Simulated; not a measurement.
## Run report: Zr15VO32 (charge −1), geometry relaxation (part 1 of 4)

The run: geometry relaxation of Zr15VO32 (defect cell, 48 atoms in the cell, total charge −1). Method and program: DFT PBE, scalar-relativistic, plane waves, PAW, spin-polarised.

The structure derives from a Materials Project entry. It belongs to a series of runs on one base structure; here: V on a Zr site (a), charge -1, atoms relaxed at the host's cell.

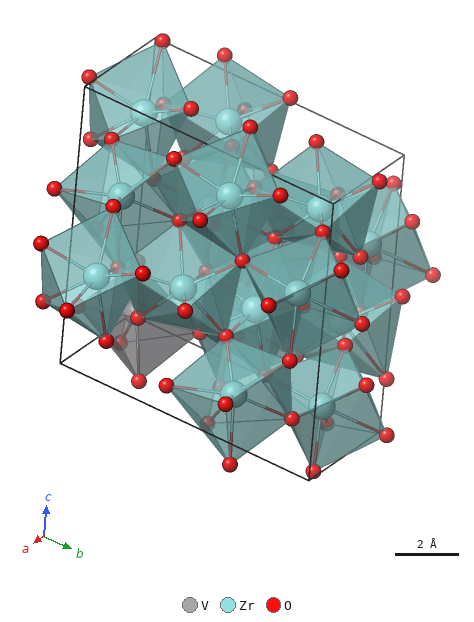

**Figure 1.** The structure as given in the input (polyhedral view of the cell of the calculation, seen slightly off an axis; polyhedra are completed across the faces of the cell). An atom can appear more than once, as a periodic image.

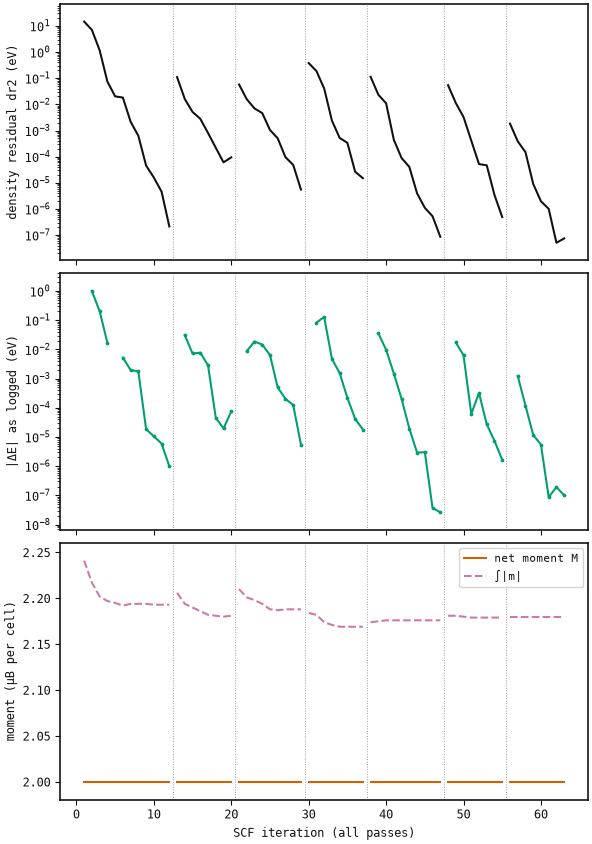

**Figure 2.** Convergence of the self-consistent field: density residual dr2, size of the energy change and magnetic moment against the SCF iteration. The dotted lines part the SCF passes of the relaxation: geometry steps, rejected trials and re-solves on a re-selected basis. The 7 passes take 8 to 12 iterations each, 63 in all. The net moment stays at 2.0 μB per cell.

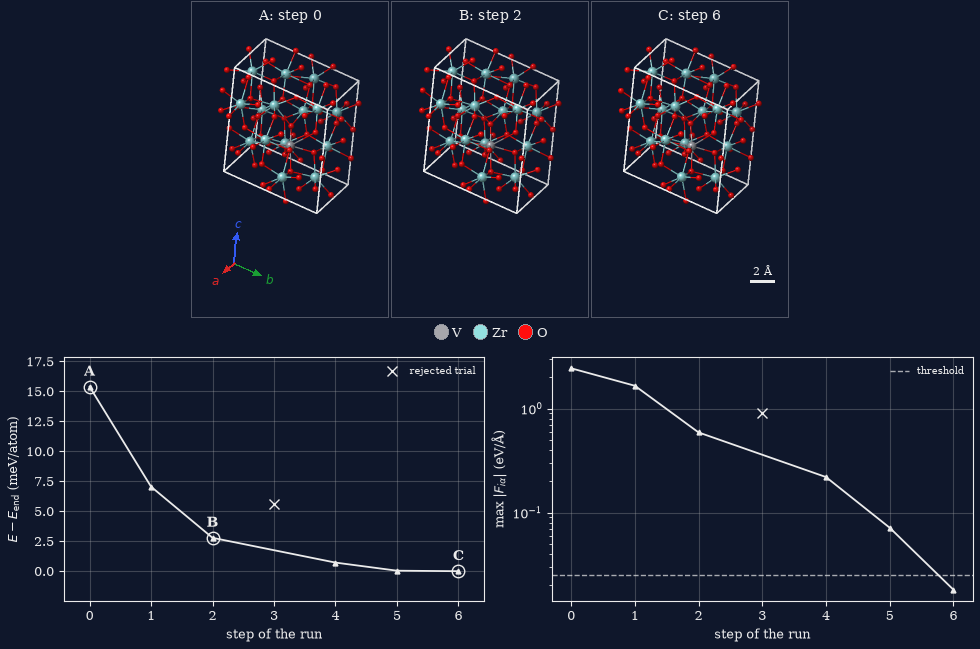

**Figure 3.** Frames of the relaxation (ball-and-stick view of the cell of the calculation (origin shifted), with bonded neighbours outside it, seen slightly off an axis) above the curves, on which the letters mark them (the first geometry is step 0 here and step 1 in the log).

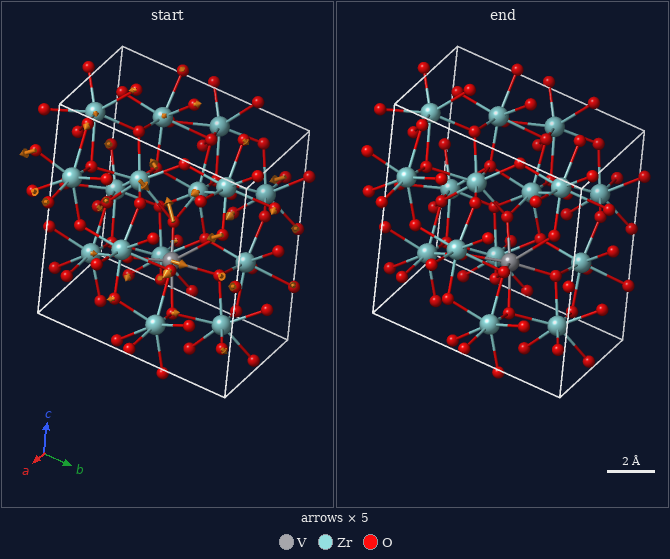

**Figure 4.** Before (left) and after (right) the relaxation, at one scale (ball-and-stick view of the cell of the calculation (origin shifted), with bonded neighbours outside it, seen slightly off an axis). The orange arrows give the displacements, magnified 5 times. Over 6 geometry steps the energy falls by 15.4 meV per atom. The largest force component goes from 2.4 to 0.018 eV/Å. The line search rejected the trial step at point 3 (counted from 0) and went back. The largest move is that of O26, 0.24 Å. Largest moves by element: O 0.24 Å, V 0.16 Å, Zr 0.13 Å. The cell doesn't change. Among the contacts that change: V1–O32 2.909 → 2.611 Å, V1–O26 1.733 → 2.026 Å, Zr10–O26 2.426 → 2.138 Å, Zr6–O26 2.424 → 2.171 Å. Among the angles that change: Zr6–O30–Zr10 112.0° → 101.3°, Zr6–O26–Zr10 96.3° → 104.7°, V1–O17–Zr12 123.6° → 116.0°. (Atoms are counted from 1 in the order of the input.)

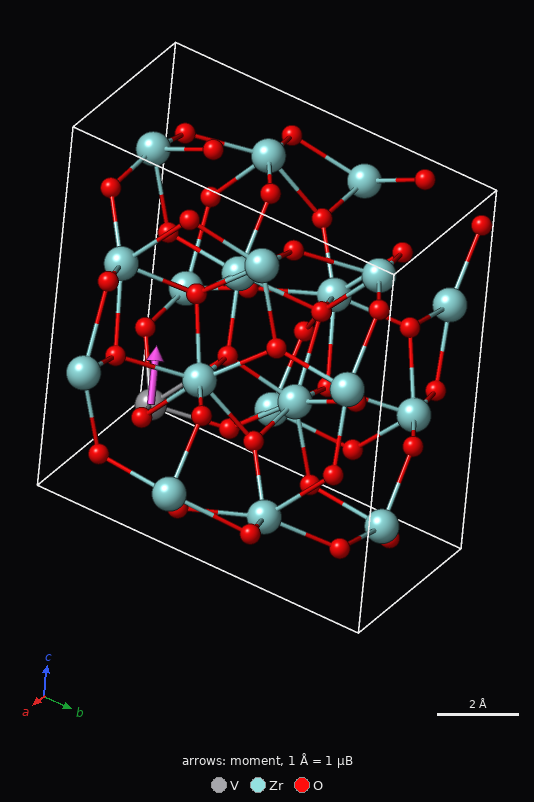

**Figure 5.** Magnetic moments of the sites as pink arrows (ball-and-stick view of the cell of the calculation, seen slightly off an axis); small moments hardly show. The run is collinear, so the axis drawn is arbitrary. Site moments: V1 (1.50 μB). They are counted near the atoms and needn't add up to the moment of the cell. Atoms are counted from 1 in the order of the input.

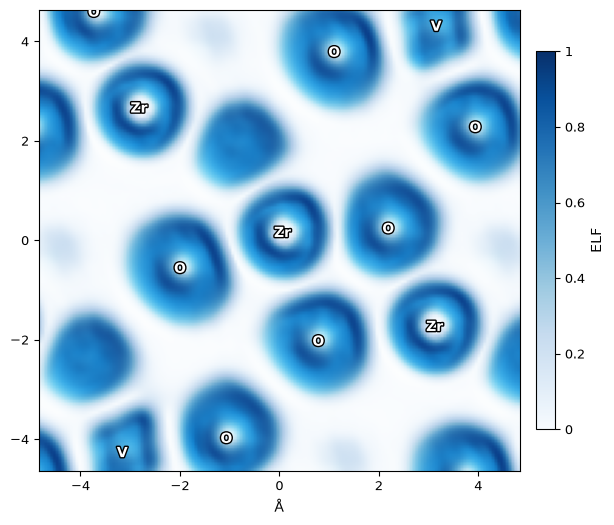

**Figure 6.** ELF on the (100) plane of the calculation cell. Atoms in the plane: V, Zr and O. V–O (2.11 Å): the ELF is about 0.15 at the midpoint. Zr–O (2.14 Å): the ELF peaks at about 0.85 in the valence shell of O, 0.6 Å from its nucleus, and drops to about 0.20 between the two atoms. Zr–O (2.19 Å): the ELF peaks at about 0.85 in the valence shell of O, 0.6 Å from its nucleus, and drops to about 0.20 between the two atoms. V–O (2.18 Å): the ELF is about 0.15 at the midpoint. The strong features right at V and Zr lie inside the PAW spheres (semicore, d or f shells) and say nothing about bonding. The fields are those of the smooth PAW valence density.

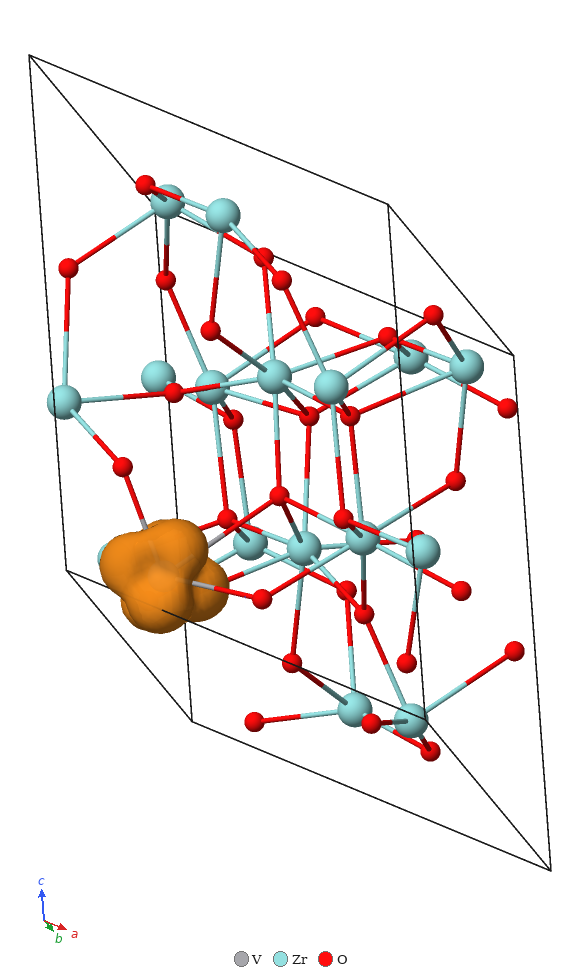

**Figure 7.** Isosurfaces of the spin density at +0.08 (orange) and −0.08 e/Å³ (purple), seen at an oblique angle. Sticks mark near contacts. The outline is the calculation cell. The spin density sits on V: +1.5 μB in one cell of 48 atoms. The cell of the calculation (48 atoms) carries 2.0 μB net.

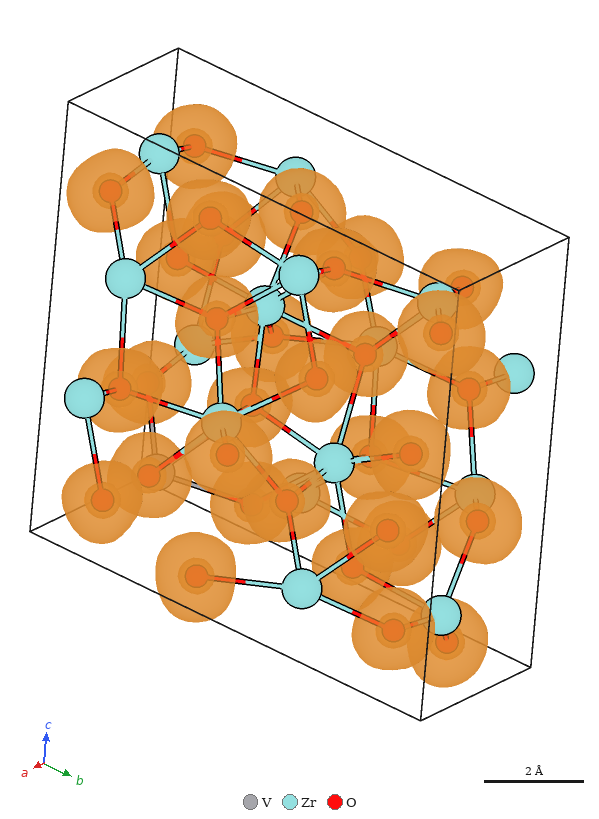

**Figure 8.** Isosurface of the electron localisation function at 0.7 (orange), seen slightly off an axis. Core shells and regions of very low density are left out. Sticks mark near contacts. The outline is the calculation cell. Along the contacts the grid gives the following. V–O (2.00 Å): the ELF is about 0.20 at the midpoint. Zr–O (2.02 Å): the ELF peaks at about 0.80 in the valence shell of O, 0.6 Å from its nucleus, and drops to about 0.25 between the two atoms.

The input that produced these results follows, with the program's output.

The input
```yaml
crystal:
  lattice:
    - [5.3237934916, -5.0980965199, -5.1279674169]
    - [-5.3237934916, -5.0980965199, 5.1279674169]
    - [-5.3237934916, 5.0980965199, -5.1279674169]
  atoms:
    - { symbol: V, position: [0.2311522155, 0.08080046, 0.0816145293], spin: 2.0 }
    - { symbol: Zr, position: [0.7588675627, 0.1166476398, 0.6111598719] }
    - { symbol: Zr, position: [0.7591124748, 0.618947561, 0.1079583745] }
    - { symbol: Zr, position: [0.2495250848, 0.6158776772, 0.6122857952] }
    - { symbol: Zr, position: [0.4902835768, 0.1072819835, 0.8602211554] }
    - { symbol: Zr, position: [0.9865221549, 0.1080541197, 0.3580562602] }
    - { symbol: Zr, position: [0.9894234625, 0.5944217617, 0.8561216797] }
    - { symbol: Zr, position: [0.4908731257, 0.6024983219, 0.3610554855] }
    - { symbol: Zr, position: [0.7388089951, 0.8830206749, 0.8881935829] }
    - { symbol: Zr, position: [0.2457464432, 0.8785818395, 0.3910278024] }
    - { symbol: Zr, position: [0.2430231524, 0.3743193199, 0.8985678943] }
    - { symbol: Zr, position: [0.7334448044, 0.3813536171, 0.3870513585] }
    - { symbol: Zr, position: [0.501451165, 0.8967013132, 0.1372091918] }
    - { symbol: Zr, position: [0.0047570641, 0.893197886, 0.6331024296] }
    - { symbol: Zr, position: [0.0105250768, 0.3954698454, 0.1429786407] }
    - { symbol: Zr, position: [0.5070454222, 0.4007618775, 0.6418923178] }
    - { symbol: O, position: [0.4966187, 0.1559306093, 0.1412039766] }
    - { symbol: O, position: [0.0153938669, 0.155623994, 0.6348017643] }
    - { symbol: O, position: [0.0197087705, 0.6577680975, 0.1346404741] }
    - { symbol: O, position: [0.5078277682, 0.658950542, 0.6458110679] }
    - { symbol: O, position: [0.2242152397, 0.8502209528, 0.0061943517] }
    - { symbol: O, position: [0.7328902401, 0.8501774975, 0.5202605321] }
    - { symbol: O, position: [0.7333487539, 0.3500979003, 0.0207047794] }
    - { symbol: O, position: [0.2288019902, 0.3473355551, 0.5118878334] }
    - { symbol: O, position: [0.6627902464, 0.0360776232, 0.7640763144] }
    - { symbol: O, position: [0.1828415048, 0.055557039, 0.2463450218] }
    - { symbol: O, position: [0.1725208408, 0.5355933284, 0.7743847077] }
    - { symbol: O, position: [0.6796365194, 0.5490126247, 0.2734309962] }
    - { symbol: O, position: [0.482928951, 0.8818760274, 0.8924565214] }
    - { symbol: O, position: [0.9952140511, 0.8843270248, 0.3827414341] }
    - { symbol: O, position: [0.9856655962, 0.365840499, 0.8910076307] }
    - { symbol: O, position: [0.519058462, 0.4102290872, 0.4215084368] }
    - { symbol: O, position: [0.4802977325, 0.9605326364, 0.3792992347] }
    - { symbol: O, position: [0.9800299284, 0.9633393512, 0.8779758772] }
    - { symbol: O, position: [0.9791735647, 0.4594039929, 0.3801619286] }
    - { symbol: O, position: [0.481334307, 0.4568330693, 0.8847842433] }
    - { symbol: O, position: [0.7277316047, 0.8435380086, 0.1090555281] }
    - { symbol: O, position: [0.231387657, 0.8440413237, 0.6076063896] }
    - { symbol: O, position: [0.2413933814, 0.3349458419, 0.1201782911] }
    - { symbol: O, position: [0.7374400999, 0.34428484, 0.6157214234] }
    - { symbol: O, position: [0.9095203975, 0.1472396786, 0.1271278724] }
    - { symbol: O, position: [0.4128300197, 0.1475085527, 0.6238330109] }
    - { symbol: O, position: [0.4113052107, 0.6464448694, 0.1285469924] }
    - { symbol: O, position: [0.9282063491, 0.6504199467, 0.6336282773] }
    - { symbol: O, position: [0.7612996167, 0.128301576, 0.3568411899] }
    - { symbol: O, position: [0.2583285768, 0.1201641168, 0.8554030976] }
    - { symbol: O, position: [0.2654486947, 0.6301937846, 0.3616876719] }
    - { symbol: O, position: [0.7662416562, 0.6302541106, 0.8601888389] }
  host:
    lattice:
      - [5.3237934916, 0.0, 0.0]
      - [0.0, 5.0980965199, 0.0]
      - [0.0, 0.0, 5.1279674169]
    atoms:
      - { symbol: Zr, position: [0.0306040079, 0.7342354961, 0.7499000127] }
      - { symbol: Zr, position: [0.5306040079, 0.2657645039, 0.7499000127] }
      - { symbol: Zr, position: [0.9693959921, 0.2657645039, 0.2499000127] }
      - { symbol: Zr, position: [0.4693959921, 0.7342354961, 0.2499000127] }
      - { symbol: O, position: [0.2260007992, 0.4653950586, 0.501494449] }
      - { symbol: O, position: [0.3644645898, 0.9349556116, 0.6046065283] }
      - { symbol: O, position: [0.8644645898, 0.0650443884, 0.6046065283] }
      - { symbol: O, position: [0.7260007992, 0.5346049414, 0.501494449] }
      - { symbol: O, position: [0.1355354102, 0.9349556116, 0.1046065283] }
      - { symbol: O, position: [0.7739992008, 0.5346049414, 0.001494449] }
      - { symbol: O, position: [0.6355354102, 0.0650443884, 0.1046065283] }
      - { symbol: O, position: [0.2739992008, 0.4653950586, 0.001494449] }
total_charge: -1
basis:
  ecutwfc: 420
  xc_grid: 2
kpoints:
  mp_grid: { grid: [2, 2, 2], shift: [0.5, 0.5, 0.5] }
hamiltonian:
  xc: pbe
scf:
  occupations: { method: gaussian, width: 0.01 }
output:
  forces: true
  stress: false
  eigenvalues: true
  populations: true
  charged_corrections:
    defect_position: [0.25793225, 0.11758025, 0.10974799]
    epsilon: [[24.1194, 0.0, 0.0], [0.0, 32.312, 0.0], [0.0, 0.0, 30.5093]]
  write_density: true
  write_potential: true
  elf: true
  volumetric_format: npy
magnetization:
  spin_polarized: true
relax:
  adjacent_minimum: "off"
  f_tol: 0.025
  max_steps: 45
```

Launched with:
```bash
dft run input.yaml --threads 4 --pin off --max-ram 10240MiB --backend cpu --events-out ev --progress --plain --runs-dir out
```

The program's output
```
Engine: dft, x86_64-unknown-linux-gnu
Pseudopotentials: kind: paw
Pseudopotential: V, paw, valence charge 13, recommended cutoff 420 eV (normal), V.paw
Pseudopotential: Zr, paw, valence charge 12, recommended cutoff 420 eV (normal), Zr.paw
Pseudopotential: O, paw, valence charge 6, recommended cutoff 420 eV (normal), O.paw
Functional definition: PBE
  parameter kappa = 0.804
  parameter beta = 0.06672455060314922
  exchange = pbe_x(kappa = kappa, mu = beta*pi^2/3)
  correlation = pbe_c(beta = beta)
Crystal: 48 atoms, lattice volume = 556.717 Å³
Basis set: ecut = 420 eV, 10829 PW (Γ), exchange–correlation on 128×128×128 points (8 copies of the dense FFT grid, shifted against one another)
Bands: 242, of which v1, the nominal top of the filled ones, is band 193 counted from 1 (192 counted from 0)
Symmetry: 1 space group operations
Space group: P1 (ITA 1), of the structure as read, at distance tolerance 8.2e-5 Å
Magnetic group: BNS 1.1 (UNI 1), of the structure as read, at distance tolerance 8.2e-5 Å
k-points: 4 of 8 (time reversal used)
Non-local potential: V, projectors of the file, l = 0: 3, l = 1: 2, l = 2: 3, l = 3: 1
Non-local potential: Zr, projectors of the file, l = 0: 3, l = 1: 2, l = 2: 2, l = 3: 2
Non-local potential: O, projectors of the file, l = 0: 2, l = 1: 2, l = 2: 1
PAW form: soft (Blöchl's): semilocal exchange-correlation on the pseudo side does not see the compensation charge
PAW one-centre angular grid: V, 590 points (default); XC on 64 Gauss nodes
PAW one-centre angular grid: Zr, 590 points (default); XC on 64 Gauss nodes
PAW one-centre angular grid: O, 110 points (default); XC on 64 Gauss nodes
Initial density: superposition of atomic densities (chi_scale 0.1, normalization cell, long waves kept (reshape's long-wave potential 0.10 eV rms))
Starting moments: Σ|m| = 2 μB on 1 of 48 sites
Initial wavefunctions: pseudopotential atomic-orbital guess
Functional: x = pbe(κ = 0.804, μ = 0.2195149727645171), c = pbe(β = 0.06672455060314922)
```
